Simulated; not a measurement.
# CH₅AlClN: a spread of methods and bases

Aim: run CH₅AlClN under a spread of inputs, and see what each costs and gives.

Method: the settings change from run to run; program: unnamed code, Gaussian basis.

## Step 1: The geometry

An earlier PBE0-D4 in a triple-zeta def2 set relaxation fixed the geometry.

9 atoms, charge 0, spin multiplicity 1.

Atoms are counted from 1 here; the program's logs count them from 0.

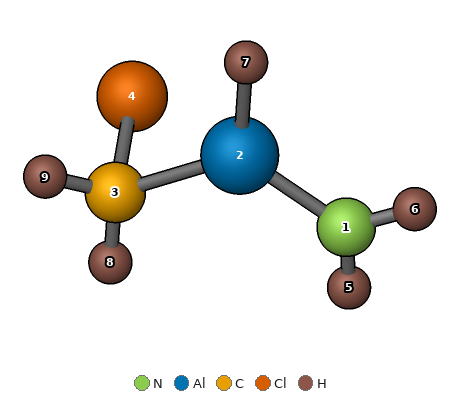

The structure; nitrogen green, aluminium blue, carbon amber, chlorine orange, hydrogen brown; atoms are numbered from 1 in the order of the file.

## Step 2: PBEsol/def2-TZVP

This run has charge -1, multiplicity 2, a grid of angular degree 11, the search for lower states set to full.

The input, in.yaml:

```yaml
crystal:
  periodic: [false, false, false]
  atoms:
    - {symbol: N, position_ang: [-0.111271, 1.745312, 0.337448]}
    - {symbol: Al, position_ang: [0.517875, 0.290699, -0.442227]}
    - {symbol: C, position_ang: [-0.454870, -1.392244, -0.213631]}
    - {symbol: Cl, position_ang: [0.724254, -1.937225, 1.074692]}
    - {symbol: H, position_ang: [-0.949132, 1.795988, 0.893331]}
    - {symbol: H, position_ang: [0.377014, 2.625541, 0.367076]}
    - {symbol: H, position_ang: [1.846627, 0.358500, -1.290256]}
    - {symbol: H, position_ang: [-1.438420, -1.385294, 0.252480]}
    - {symbol: H, position_ang: [-0.423578, -2.147577, -0.996112]}
basis:
  gaussian: {orbitals: def2-TZVP, final_grid: {core_spheres: 5, valence_spheres: 4, degree: 11}}
total_charge: -1
magnetization: {spin_polarized: true, initial_magnetization: 1}
hamiltonian: {xc: {name: PBEsol}}
scf: {lower_state_search: full}
```

Run with:

```bash
> dft run in.yaml --threads 2 --pin off --events-out ev --progress --plain --max-ram 4352MiB
```

What it wrote:

```text
Functional definition: PBEsol
  name "PBEsol"
  cite "Perdew et al., Phys. Rev. Lett. 100, 136406 (2008) doi:10.1103/PhysRevLett.100.136406"
  cite "Perdew, Burke & Ernzerhof, Phys. Rev. Lett. 77, 3865 (1996) doi:10.1103/PhysRevLett.77.3865"
  parent pbesol
  exchange = pbesol_x
  correlation = pbesol_c
1070 factors; their error is unknown
mean field evaluation 1: about -21663.4710 eV, gradient 5.1e1 eV
mean field evaluation 2: about -21613.5138 eV, gradient 1.0e2 eV
mean field evaluation 4: about -21672.5998 eV, gradient 2.0e1 eV
mean field evaluation 8: about -21674.8675 eV, gradient 4.4e-1 eV
mean field evaluation 16: about -21674.8126 eV, gradient 3.0e-3 eV
mean field evaluation 32: about -21674.8126 eV, gradient 1.9e-5 eV
mean field evaluation 64: about -21643.4232 eV, gradient 4.4e1 eV
mean field evaluation 96: about -21674.8126 eV, gradient 4.2e-2 eV
mean field evaluation 128: about -21674.8126 eV, gradient 1.1e-3 eV
mean field -21674.81259503 eV, -796.5346711516 hartree, gradient 1.9e-5 eV, S^2 0.751648; 7 other end points of the search recorded, 0 dependent functions left out
reference -21674.81264218 eV, -796.5346728846 hartree; 25, 24 occupied and 141, 142 virtual orbitals, 1070 factors
Total energy: -21674.81264218 eV, -796.5346728846 hartree
```

It took 11 s on 2 threads of Arm Neoverse V1, shared host.

⟨S²⟩ 0.752.

## Step 3: BHLYP/6-31G*

This run has atoms shaken by 0.08 Å, D3(BJ) with three-body dispersion.

The input, in.yaml:

```yaml
crystal:
  periodic: [false, false, false]
  atoms:
    - {symbol: N, position_ang: [-0.091833, 1.670607, 0.341457]}
    - {symbol: Al, position_ang: [0.612973, 0.282926, -0.625030]}
    - {symbol: C, position_ang: [-0.433296, -1.348705, -0.266395]}
    - {symbol: Cl, position_ang: [0.551258, -1.828272, 1.099044]}
    - {symbol: H, position_ang: [-0.865762, 1.815607, 0.797687]}
    - {symbol: H, position_ang: [0.378572, 2.608785, 0.321415]}
    - {symbol: H, position_ang: [1.742064, 0.274357, -1.277605]}
    - {symbol: H, position_ang: [-1.532265, -1.276712, 0.361192]}
    - {symbol: H, position_ang: [-0.374147, -2.129557, -1.106948]}
basis:
  gaussian: {orbitals: "6-31G*"}
hamiltonian: {xc: {name: BHLYP}, dispersion: d3bjatm}
output: {forces: true}
```

Same command.

What it wrote, shortened:

```text
Functional definition: BHLYP
  name "BHLYP"
  cite "Becke, J. Chem. Phys. 98, 1372 (1993) doi:10.1063/1.464304"
  cite "Becke, Phys. Rev. A 38, 3098 (1988) doi:10.1103/PhysRevA.38.3098"
  cite "Lee, Yang & Parr, Phys. Rev. B 37, 785 (1988) doi:10.1103/PhysRevB.37.785"
[...]
771 factors; integrals over basis functions are off by at most 7.3e-4 eV
[...]
mean field -21724.38864013 eV, -798.3565572051 hartree, gradient 2.9e-5 eV, S^2 0.000000; 0 other end points of the search recorded, 0 dependent functions left out
[...]
reference -21724.38880855 eV, -798.3565633944 hartree; 24, 24 occupied and 54, 54 virtual orbitals, 771 factors
Total energy: -21724.66062010 eV, -798.3665522846 hartree
Atom 0 at    -0.091833     1.670607     0.341457 Å, force     6.905907     0.740964    -3.994147 eV/Å
Atom 1 at     0.612973     0.282926    -0.625030 Å, force    -7.175102     0.902950     4.763848 eV/Å
Atom 2 at    -0.433296    -1.348705    -0.266395 Å, force    -3.671794    -0.245512    -0.254849 eV/Å
Atom 3 at     0.551258    -1.828272     1.099044 Å, force     1.743222    -0.931238     1.256898 eV/Å
Atom 4 at    -0.865762     1.815607     0.797687 Å, force    -5.433657     0.232004     2.983367 eV/Å
Atom 5 at     0.378572     2.608785     0.321415 Å, force    -0.488014    -1.642854    -0.058383 eV/Å
Atom 6 at     1.742064     0.274357    -1.277605 Å, force     5.802553     0.114825    -3.420375 eV/Å
Atom 7 at    -1.532265    -1.276712     0.361192 Å, force     2.915373    -0.114337    -3.059633 eV/Å
Atom 8 at    -0.374147    -2.129557    -1.106948 Å, force    -0.598486     0.943199     1.783275 eV/Å
Dipole moment:    -0.156196     0.311202    -0.334598 e Å
```

Wall time 2 s (2 threads of Arm Neoverse V1, shared host).

Largest force 8.660 eV/Å, dipole 2.32 D.

## Step 4: B3LYP/aug-cc-pVDZ

Set apart from the defaults: charge +1, multiplicity 2, the search for lower states set to full.

The input, in.yaml:

```yaml
crystal:
  periodic: [false, false, false]
  atoms:
    - {symbol: N, position_ang: [-0.111271, 1.745312, 0.337448]}
    - {symbol: Al, position_ang: [0.517875, 0.290699, -0.442227]}
    - {symbol: C, position_ang: [-0.454870, -1.392244, -0.213631]}
    - {symbol: Cl, position_ang: [0.724254, -1.937225, 1.074692]}
    - {symbol: H, position_ang: [-0.949132, 1.795988, 0.893331]}
    - {symbol: H, position_ang: [0.377014, 2.625541, 0.367076]}
    - {symbol: H, position_ang: [1.846627, 0.358500, -1.290256]}
    - {symbol: H, position_ang: [-1.438420, -1.385294, 0.252480]}
    - {symbol: H, position_ang: [-0.423578, -2.147577, -0.996112]}
basis:
  gaussian: {orbitals: aug-cc-pVDZ}
total_charge: 1
magnetization: {spin_polarized: true, initial_magnetization: 1}
hamiltonian: {xc: {name: B3LYP}}
scf: {lower_state_search: full}
output: {forces: true}
```

Launched as before.

What it wrote, shortened:

```text
Functional definition: B3LYP
  name "B3LYP"
  cite "Stephens, Devlin, Chabalowski & Frisch, J. Phys. Chem. 98, 11623 (1994) doi:10.1021/j100096a001"
  cite "Becke, Phys. Rev. A 38, 3098 (1988) doi:10.1103/PhysRevA.38.3098"
  cite "Lee, Yang & Parr, Phys. Rev. B 37, 785 (1988) doi:10.1103/PhysRevB.37.785"
  cite "Vosko, Wilk & Nusair, Can. J. Phys. 58, 1200 (1980) doi:10.1139/p80-159"
[...]
1424 factors; integrals over basis functions are off by at most 9.8e-4 eV
[...]
mean field -21721.15382644 eV, -798.2376799947 hartree, gradient 6.4e-5 eV, S^2 0.761467; 6 other end points of the search recorded, 0 dependent functions left out
[...]
reference -21721.15415629 eV, -798.2376921167 hartree; 24, 23 occupied and 121, 122 virtual orbitals, 1424 factors
Total energy: -21721.15415629 eV, -798.2376921167 hartree
Atom 0 at    -0.111271     1.745312     0.337448 Å, force    -0.433486     0.662693     1.024562 eV/Å
Atom 1 at     0.517875     0.290699    -0.442227 Å, force     1.682271    -0.928845    -1.449472 eV/Å
Atom 2 at    -0.454870    -1.392244    -0.213631 Å, force    -0.461044    -1.379385     0.594535 eV/Å
Atom 3 at     0.724254    -1.937225     1.074692 Å, force    -0.197242     0.423498    -0.151963 eV/Å
Atom 4 at    -0.949132     1.795988     0.893331 Å, force    -0.486683     0.112507     0.466018 eV/Å
Atom 5 at     0.377014     2.625541     0.367076 Å, force     0.119296     0.718081    -0.314697 eV/Å
Atom 6 at     1.846627     0.358500    -1.290256 Å, force    -0.155986     0.000129     0.171811 eV/Å
Atom 7 at    -1.438420    -1.385294     0.252480 Å, force    -0.284996     0.306683     0.135900 eV/Å
Atom 8 at    -0.423578    -2.147577    -0.996112 Å, force     0.217870     0.084638    -0.476693 eV/Å
Dipole moment:    -0.473930     0.726865    -0.126185 e Å
```

Wall time 25 s (2 threads of Arm Neoverse V1, shared host); peak memory 0.63 GiB.

Largest force 2.407 eV/Å, ⟨S²⟩ 0.761.

## Step 5: PBE-QIDH/x2c-TZVPPall

This run has atoms shaken by 0.03 Å, the search for lower states set to full.

The input, in.yaml:

```yaml
crystal:
  periodic: [false, false, false]
  atoms:
    - {symbol: N, position_ang: [-0.090361, 1.787375, 0.420995]}
    - {symbol: Al, position_ang: [0.466828, 0.299670, -0.477164]}
    - {symbol: C, position_ang: [-0.464888, -1.398346, -0.251977]}
    - {symbol: Cl, position_ang: [0.761986, -1.874369, 1.100150]}
    - {symbol: H, position_ang: [-0.972671, 1.824990, 0.895423]}
    - {symbol: H, position_ang: [0.345907, 2.652987, 0.341660]}
    - {symbol: H, position_ang: [1.844979, 0.351763, -1.271660]}
    - {symbol: H, position_ang: [-1.457831, -1.397569, 0.257937]}
    - {symbol: H, position_ang: [-0.464315, -2.132619, -1.006475]}
basis:
  gaussian: {orbitals: x2c-TZVPPall}
hamiltonian: {xc: {name: PBE-QIDH}}
scf: {lower_state_search: full}
output: {forces: true}
```

The command is unchanged.

What it wrote, shortened:

```text
Functional definition: PBE-QIDH
  name "PBE-QIDH"
  cite "Brémond, Sancho-García, Pérez-Jiménez & Adamo, J. Chem. Phys. 141, 031101 (2014) doi:10.1063/1.4890314"
  cite "Perdew, Burke & Ernzerhof, Phys. Rev. Lett. 77, 3865 (1996) doi:10.1103/PhysRevLett.77.3865"
[...]
1257 factors; integrals over basis functions are off by at most 1.0e-3 eV
[...]
mean field -21760.10928211 eV, -799.6692665859 hartree, gradient 9.8e-6 eV, S^2 0.000000; 0 other end points of the search recorded, 0 dependent functions left out
12 core orbitals not correlated: weight in the atoms' cores, before any rotation towards them, 1.000 or more for the frozen orbitals, at most 0.000 for the correlated occupied ones
reference -21760.10929526 eV, -799.6692670689 hartree; 12, 12 occupied and 192, 192 virtual orbitals, 1257 factors
second order -20.25710413 eV of doubles, -0.00000000 eV of singles
[...]
Total energy: -21766.86166330 eV, -799.9174120177 hartree
Relativity: scalar
Atom 0 at    -0.090361     1.787375     0.420995 Å, force    -0.418202    -2.735864    -0.778528 eV/Å
Atom 1 at     0.466828     0.299670    -0.477164 Å, force     0.242489     1.034704     0.763758 eV/Å
Atom 2 at    -0.464888    -1.398346    -0.251977 Å, force    -0.724548     0.836386     1.933718 eV/Å
Atom 3 at     0.761986    -1.874369     1.100150 Å, force    -0.673259     0.162292    -0.921614 eV/Å
Atom 4 at    -0.972671     1.824990     0.895423 Å, force     0.115027     0.232259     0.032476 eV/Å
Atom 5 at     0.345907     2.652987     0.341660 Å, force     0.546697     1.382824     0.005812 eV/Å
Atom 6 at     1.844979     0.351763    -1.271660 Å, force    -0.333058     0.025158     0.043383 eV/Å
Atom 7 at    -1.457831    -1.397569     0.257937 Å, force     0.958447     0.006228    -0.448161 eV/Å
Atom 8 at    -0.464315    -2.132619    -1.006475 Å, force     0.286407    -0.943988    -0.630844 eV/Å
Dipole moment:    -0.428999     0.137825    -0.192459 e Å
```

Run time: 18 s. Hardware: 2 threads of Arm Neoverse V1, shared host; peak memory 0.66 GiB.

Largest force 2.875 eV/Å, dipole 2.35 D.

(Continued in part 2 of 2.)
